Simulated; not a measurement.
## TiAl: 6 runs along one coordinate

System: TiAl (P4/mmm, 2 atoms in the cell).
Method: Kohn-Sham DFT of a periodic cell, PBEsol, built-in PAW, no spin polarisation.

The 6 runs differ only in the geometry, by an even scaling of the cell at fixed fractional positions. The structure derives from an entry of the Crystallography Open Database.

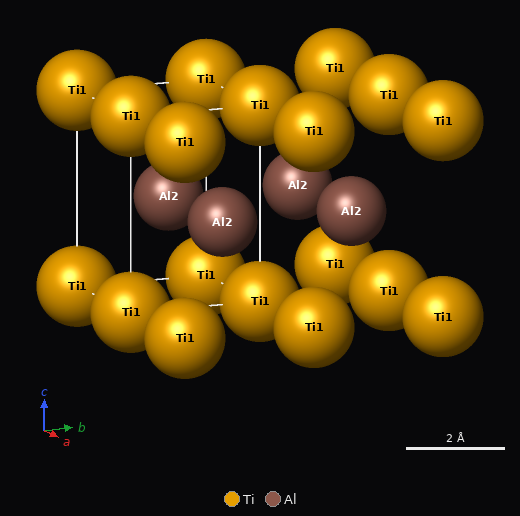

Figure 1. The structure of run 4 (spheres-only view of the cell of the calculation, repeated 2 × 2 × 1, seen slightly off an axis; atoms are numbered from 1 in the order of the input).

**Input of run 4**
```yaml
crystal:
  lattice:
    - [2.8560906138, 0.0, 0.0]
    - [0.0, 2.8560906138, 0.0]
    - [0.0, 0.0, 4.0859822404]
  atoms:
    - { symbol: Ti, position: [0.0, 0.0, 0.0] }
    - { symbol: Al, position: [0.5, 0.5, 0.5] }
hamiltonian:
  xc: pbesol
  pseudopotentials: { kind: paw }
kpoints:
  mp_grid: { grid: [9, 9, 7] }
scf:
  occupations: { method: fermi_dirac, width: 0.05 }
output:
  forces: true
  stress: true
  eigenvalues: true
```

Command:
```bash
dft run input.yaml --threads 2 --pin off --max-ram 5632MiB --backend cpu --events-out ev --progress --plain --runs-dir out
```

Lattice vectors (Å) and fractional positions of run 4:
```
   2.856091    0.000000    0.000000
   0.000000    2.856091    0.000000
   0.000000    0.000000    4.085982
Ti  0.000000  0.000000  0.000000
Al  0.500000  0.500000  0.500000
```

Run 5 differs from it as follows:
```diff
-    - [2.8560906138, 0.0, 0.0]
-    - [0.0, 2.8560906138, 0.0]
-    - [0.0, 0.0, 4.0859822404]
+    - [2.8746371765, 0.0, 0.0]
+    - [0.0, 2.8746371765, 0.0]
+    - [0.0, 0.0, 4.112515336]
```

**Results, with one run withheld**

| run | volume per atom (Å³) | free energy per atom, from the lowest run given (meV) | pressure (GPa) |
| --- | --- | --- | --- |
| 1 | 15.358 | 3.37 | 3.49 |
| 2 | 16.012 | 0.00 | −1.67 |
| 3 | 16.338 | 5.70 | −3.88 |
| 4 | 16.665 | 15.69 | −5.88 |
| 5 | 16.992 | ? | ? |
| 6 | 17.319 | 46.92 | −9.32 |

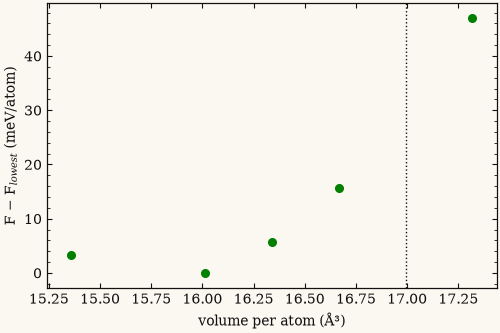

Figure 2. Free energy per atom of the runs given; the dotted line marks run 5.

What should run 5 give?

A cubic polynomial in V^(−2/3) (the Birch–Murnaghan form), fitted to the 5 runs given, misses them by under 0.01 meV per atom. With x = V^(−2/3) − 0.15545 Å⁻², it reads F = 5.1725 − 3676 x + 5.3015e+05 x² + 43976 x³ (meV per atom). At run 5 it gives 29.56 meV per atom, and the run itself gives 29.56. The slope of the fit gives a pressure −dF/dV of −7.68 GPa there, and the run prints −7.69 GPa. The fit has its minimum at 15.785 Å³ per atom, where V d²F/dV² gives 121 GPa. Cell shape and fractional positions are held, so this is the stiffness under even scaling; the relaxed bulk modulus wasn't computed.

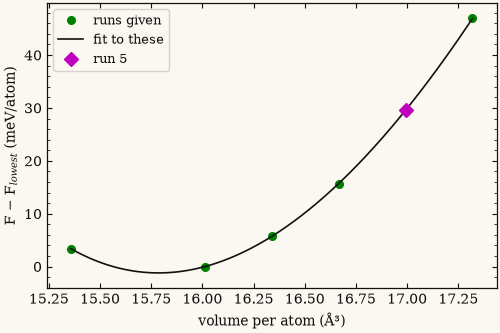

Figure 3. The fit and the withheld run.

**Output, shortened to warnings, some set-up lines, iterations and results (run 5)**
```
Basis set: ecut = 420 eV, 673 PW (Γ), exchange–correlation on 40×40×60 points (8 copies of the dense FFT grid, shifted against one another)
Symmetry: 16 space group operations
k-points: 60 of 567
Initial density: superposition of atomic densities (neutral atoms: chi_scale 0, normalization atom), corrected by the library's trained network
[...]
SCF iter   1: F=—  HF=-2999.208056 eV  |F-HF|=—  |Δ(HF+E_count)|=         —  Δρ=4.56e-3  dr2=4.37e-3  ethr=1.77e-3  ⟨swp⟩=5.0  Hψ=3649  notcnv=0
SCF iter   2: F=—  HF=-2999.207135 eV  |F-HF|=—  |Δ(HF+E_count)|=   9.21e-4  Δρ=2.25e-3  dr2=1.55e-3  ethr=2.91e-5  ⟨swp⟩=2.8  Hψ=1622  notcnv=0
SCF iter   3: F=—  HF=-2999.206840 eV  |F-HF|=—  |Δ(HF+E_count)|=   2.95e-4  Δρ=3.63e-4  dr2=4.28e-5  ethr=1.03e-5  ⟨swp⟩=2.1  Hψ=1050  notcnv=0
SCF iter   4: F=—  HF=-2999.206804 eV  |F-HF|=—  |Δ(HF+E_count)|=   3.58e-5  Δρ=1.31e-4  dr2=6.29e-6  ethr=2.85e-7  ⟨swp⟩=2.0  Hψ=946  notcnv=0
SCF iter   5: F=—  HF=-2999.206803 eV  |F-HF|=—  |Δ(HF+E_count)|=   6.82e-7  Δρ=5.25e-5  dr2=1.12e-6  ethr=4.19e-8  ⟨swp⟩=1.0  Hψ=719  notcnv=0
SCF iter   6: F=-2999.206803 eV  HF=-2999.206803 eV  |F-HF|=2.78e-8  |Δ(HF+E_count)|=   1.56e-7  Δρ=1.19e-5  dr2=5.13e-8  ethr=6.67e-10  ⟨swp⟩=2.8  Hψ=2351  notcnv=0
SCF 1 converged in 6 iterations: F = -2999.206803 eV  dr2 = 5.13e-8
SCF converged after 6 iterations
Free energy (F): -2999.206803 eV
Harris-Foulkes:  -2999.206803 eV  (|F-HF|=2.78e-8)
Internal energy: -2999.189806 eV  (E = F + TS)
E sigma→0 (E₀):  -2999.198304 eV
Entropy (-TS):   -0.016998 eV (-8.499 meV/atom)
Fermi energy:    10.295293 eV
--- Per-component energies (eV) ---
  E_band       = -174.106225
  E_kinetic    = 294.353627
  E_local      = -1098.233859  (includes V_loc(G=0)·N_el)
  E_nonlocal   = 20.227235
  E_hartree    = 467.110154
  E_xc         = -135.788807
  E_vxc        = -150.249460  (∫ρ·V_xc dr)
  E_paw        = -1477.510441  (= ΣΔE_a)
  E_vpaw       = -174.419441  (= ΣTr[D̂ρ^β])
  E_aug_tail   = 0.000107  (compensation charges beyond the density's cutoff)
  E_ewald      = -1069.506345
  E_core_change = 0.158523  (= ΣΔE_core)
  E_smearing   = -0.016998  (= −TS)
  E_closure    = 0.000000  (closes the sum)
  Σ components = -2999.206803   (vs F -2999.206803, Δ=0.00e0)
--- Forces (eV/Å), atoms counted from 1 ---
  atom   1  Ti    -0.00000000     0.00000000     0.00000000
  atom   2  Al     0.00000000     0.00000000     0.00000000
  max |Σ_I F_I| component: 2.47e-31 eV/Å
--- Stress (GPa, compression-positive) ---
       -8.024326       0.000000       0.000000
        0.000000      -8.024326       0.000000
        0.000000       0.000000      -7.010162
  P = ⅓ Tr σ = -7.6863 GPa (-76.863 kbar)
```
